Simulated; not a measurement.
# SiC (triplet): trial inputs and their diagnosis at distance Si1–C2 = 1.710 Å

2 inputs are run for SiC (triplet) as typed; the log has to tell whether the result can be used and what must change.

The runs use an electronic-structure code, Gaussian basis; the settings change from run to run.

25 further runs of the same task are left out: 3 for a known fault of the program, 21 that didn't finish, 1 set aside as unsound or not needed.

### Step 1. The geometry

The geometry derives from a PBE0/def2-TZVP stationary point (not a proven minimum). One bond is set to the value named and the two fragments are kept rigid.

2 atoms, charge 0, spin multiplicity 3.

Atoms are counted from 1 here; the program's logs count them from 0.

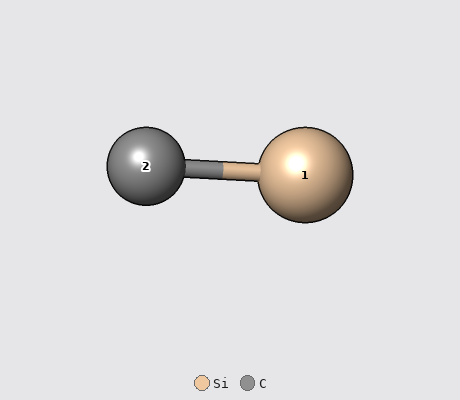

The structure; silicon light orange, carbon grey; atoms are numbered from 1 in the order of the file.

### Step 2. Input 1

Input file in.yaml:

```yaml
crystal:
  periodic: [false, false, false]
  atoms:
    - {symbol: Si, position_ang: [0.000000, 0.000000, 0.000000]}
    - {symbol: C, position_ang: [0.000000, 0.000000, 1.709998]}
basis:
  gaussian: {orbitals: def2-SVP}
magnetization: {spin_polarized: false, initial_magnetization: 2}
correlation: {method: bccd_t, electrons: all}
frozen_core: true
```

On the command line:

```bash
$ dft run in.yaml --threads 1 --pin off --events-out ev --progress --plain --max-ram 2393MiB
```

Standard output:

```text
Error: YAML parse error: error: line 10 column 1: unknown field `frozen_core`, expected one of crystal, accuracy, basis, kpoints, hamiltonian, magnetization, projection, total_charge, correlation, batch, efield, external_charges, scf, relax, neb, saddle, md, ramp, phonons, dielectric, real_time, elastic, magnetic_configurations, gw, evaluate, workflow, output, checkpoint, execution
  --> <input>:10:1
   |
 8 | magnetization: {spin_polarized: false, initial_magnetization: 2}
 9 | correlation: {method: bccd_t, electrons: all}
10 | frozen_core: true
   | ^ unknown field `frozen_core`, expected one of crystal, accuracy, basis, kpoints, hamiltonian, magnetization, projection, total_charge, correlation, batch, efield, external_charges, scf, relax, neb, saddle, md, ramp, phonons, dielectric, real_time, elastic, magnetic_configurations, gw, evaluate, workflow, output, checkpoint, execution
```

Run time: 0.03 s. Hardware: 1 thread of Arm Neoverse V1, shared host.

Diagnosis: The run was refused. The input holds a key that the program doesn't read here. To mend it, remove it or spell it as the reference does.

### Step 3. Input 2

Input file in.yaml:

```yaml
crystal:
  periodic: [false, false, false]
  atoms:
    - {symbol: Si, position_ang: [0.000000, 0.000000, 0.000000]}
    - {symbol: C, position_ang: [0.000000, 0.000000, 1.709998]}
basis:
  gaussian: {orbitals: aug-cc-pVTZ}
magnetization: {spin_polarized: false, initial_magnetization: 2}
correlation: {method: ccsdtq, electrons: all}
```

Same command.

Standard output:

```text
Functional definition: HF
  name "HF"
  cite "Fock, Z. Phys. 61, 126 (1930) doi:10.1007/BF01340294"
  parent pbe
  exchange = exact_x
  correlation = 0
1081 factors; integrals over basis functions are off by at most 1.5e-7 eV
mean field evaluation 1: about -8885.7505 eV, gradient 1.7e1 eV
mean field evaluation 2: about -8885.8857 eV, gradient 1.7e1 eV
mean field evaluation 4: about -8887.4975 eV, gradient 2.9e0 eV
mean field evaluation 8: about -8887.8279 eV, gradient 1.1e0 eV
mean field evaluation 16: about -8887.8712 eV, gradient 1.4e-6 eV
mean field evaluation 32: about -8886.6699 eV, gradient 1.6e1 eV
mean field evaluation 64: about -8887.8712 eV, gradient 2.0e-5 eV
mean field evaluation 96: about -8887.8659 eV, gradient 2.1e-1 eV
mean field evaluation 128: about -8887.8630 eV, gradient 4.9e-1 eV
mean field evaluation 160: about -8887.7389 eV, gradient 2.9e-1 eV
mean field evaluation 192: about -8887.8712 eV, gradient 4.0e-4 eV
mean field evaluation 224: about -8879.1838 eV, gradient 9.2e-4 eV
mean field evaluation 256: about -8882.7776 eV, gradient 2.2e-4 eV
mean field evaluation 288: about -8884.0817 eV, gradient 8.7e-3 eV
mean field evaluation 320: about -8887.8712 eV, gradient 5.7e-3 eV
mean field evaluation 352: about -8884.1648 eV, gradient 8.3e-4 eV
mean field evaluation 384: about -8883.6884 eV, gradient 4.8e-1 eV
mean field evaluation 416: about -8883.6088 eV, gradient 5.8e-4 eV
mean field -8887.87115221 eV, -326.6232404283 hartree, gradient 1.6e-6 eV, S^2 2.000000; 10 other end points of the search recorded, 0 dependent functions left out
mean field evaluation 448: about -8888.4292 eV, gradient 4.5e-1 eV
mean field evaluation 480: about -8888.2875 eV, gradient 7.6e-1 eV
mean field evaluation 512: about -8887.9203 eV, gradient 1.5e0 eV
mean field evaluation 544: about -8887.8643 eV, gradient 6.8e-1 eV
mean field evaluation 576: about -8888.4199 eV, gradient 1.3e0 eV
determinant -8887.87115221 eV, -326.6232404283 hartree, with singles and doubles -8896.10507158 eV, -326.9258313838 hartree
determinant -8887.74318628 eV, -326.6185377671 hartree, with singles and doubles -8895.63578673 eV, -326.9085854837 hartree
determinant -8884.08167025 eV, -326.4839795347 hartree, with singles and doubles -8893.01520694 eV, -326.8122809527 hartree
determinant -8887.87115221 eV, -326.6232404283 hartree, with singles and doubles -8896.04017006 eV, -326.9234462970 hartree
determinant -8887.74318628 eV, -326.6185377671 hartree, with singles and doubles -8895.55520348 eV, -326.9056241040 hartree
```

Wall time 99 s (1 thread of Arm Neoverse V1, shared host).

Diagnosis: The run was cut at its time limit. The job is too large for the time given. Cure: a smaller basis or space, or a lower level; a longer limit helps only where the log shows it near its end.

### Step 4. Summary

| input | level | ended | cause | time |
| --- | --- | --- | --- | --- |
| 1 | BCCD(T) on ROHF/def2-SVP | refused | the input holds a key that the program doesn't read here | 0.03 s |
| 2 | CCSDTQ on ROHF/aug-cc-pVTZ | cut at its time limit | the job is too large for the time given | 99 s |

1 refused, 1 cut at its time limit.
